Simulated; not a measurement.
This input was run:

```
crystal:
  lattice:
    - [-1.988927, 4.731273, 6.58141]
    - [3.977854, 0.0, 0.0]
    - [1.988927, 4.731273, -6.58141]
  atoms:
    - { symbol: Sc, position: [0.0, 0.0, 0.0] }
    - { symbol: Sc, position: [0.27248, 0.27248, 0.72752] }
    - { symbol: Sc, position: [0.72752, 0.72752, 0.27248] }
    - { symbol: Sc, position: [0.6719, 0.5, 0.6719] }
    - { symbol: Sc, position: [0.3281, 0.5, 0.3281] }
    - { symbol: Pd, position: [0.43572, 0.16844, 0.09884] }
    - { symbol: Pd, position: [0.90116, 0.16844, 0.56428] }
    - { symbol: Pd, position: [0.56428, 0.83156, 0.90116] }
    - { symbol: Pd, position: [0.09884, 0.83156, 0.43572] }
    - { symbol: Si, position: [0.72997, 0.35364, 0.02269] }
    - { symbol: Si, position: [0.97731, 0.35364, 0.27003] }
    - { symbol: Si, position: [0.27003, 0.64636, 0.97731] }
    - { symbol: Si, position: [0.02269, 0.64636, 0.72997] }
    - { symbol: Si, position: [0.41114, 0.91114, 0.58886] }
    - { symbol: Si, position: [0.58886, 0.08886, 0.41114] }
  symmetry: { tolerance: 0.0003 }
kpoints:
  mp_grid: { grid: [4, 8, 4], shift: [0, 0, 0] }
magnetization:
  spin_polarized: false
scf:
  occupations: { method: fermi_dirac }
  lower_state_search: "off"
  max_iter: 200
hamiltonian:
  pseudopotentials: { kind: paw }
  xc: pbe
basis:
  ecutwfc: 420
  fft_grid_basis: typed
output:
  forces: true
  stress: true
  eigenvalues: true
  bader: true
  populations: true
  elf: true
  write_potential: true
  volumetric_format: npy
  dos:
    e_range: [-12, 8]
    de: 0.05
    projected: { site_lists: { Pd: [Pd], Sc: [Sc], Si: [Si] } }
checkpoint:
  read: saved_state
```

What does the calculation give for the electronic structure?

It is a metal. The density of states at the Fermi level is about 4.2 per eV and cell (mean within 0.25 eV), or 0.28 per atom. By projected weight, the states within 0.3 eV of the Fermi level are Sc (65 %), Si (25 %) and Pd (15 %). The tallest peak in the window is at −4.2 eV; by projected weight it is Pd (80 %) and Si (15 %).

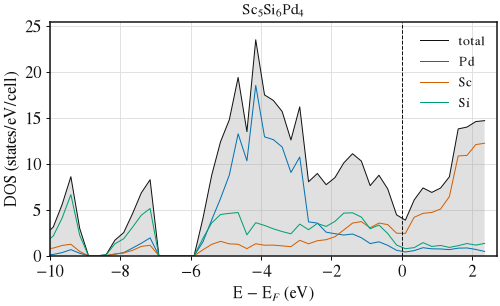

Density of states. Energies are counted from the Fermi level. The partial curves are projected on Löwdin-orthogonalised atomic shells.

Timing: the calculation behind this (15 atoms in its input) took 2.8 min of wall time on one thread (processor not recorded). The program was a development build.
